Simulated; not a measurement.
# CdBr₂: Seebeck coefficient of holes by LDA and r²SCAN

CdBr₂, trigonal, space group R3̄m (No. 166); a = 3.913 Å and c = 18.347 Å. The same cell, computed in the unnamed code with LDA and r²SCAN; rigid bands, constant relaxation time.

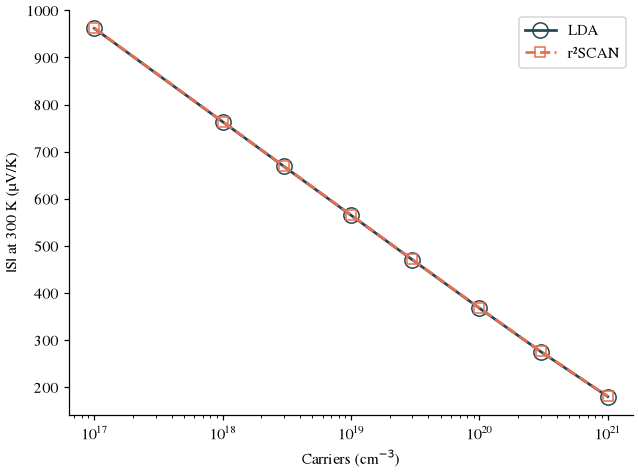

```
functional  gap (eV)  |S| at 10²⁰ cm⁻³ (µV/K)
       LDA      2.60                      368
    r²SCAN      3.59                      368
```

The gap ranges from 2.60 to 3.59 eV, but |S| of holes at 10²⁰ cm⁻³ differs by less than 1 µV/K: with one kind of carrier S depends on the shape of its own band edge, not on the gap. Spin–orbit coupling is left out; it would split the bands at the edges, which can change the curves for holes most.

Wall times in the study that this comes from, which may hold more runs than are used here (unnamed code, CdBr2, 3 atoms), all on 2 threads of Intel Xeon Platinum 8488C (Sapphire Rapids), shared host:

| run | level | k-mesh | cutoff | dense mesh | runs | wall time |
| --- | --- | --- | --- | --- | --- | --- |
| SCF | LDA | 6×6×6 | 420 eV | – | 1 | 2.4 s |
| cell relaxation | LDA | 9×9×9 | 420 eV | – | 3 | 16 to 22 s each |
| SCF, dense-mesh levels and bands, from a saved state | LDA | 9×9×9 | 420 eV | 15×15×15 | 1 | 10 s |
| SCF and states at listed k-points, from a saved state | LDA | 9×9×9 | 420 eV | – | 3 | 3.6 to 7.3 s each |
| SCF | r2SCAN | 9×9×9 | 500 eV | – | 1 | 6.3 s |
| SCF, dense-mesh levels and bands, from a saved state | r2SCAN | 9×9×9 | 500 eV | 15×15×15 | 1 | 21 s |
| SCF and states at listed k-points, from a saved state | r2SCAN | 9×9×9 | 500 eV | – | 3 | 7.1 to 15 s each |
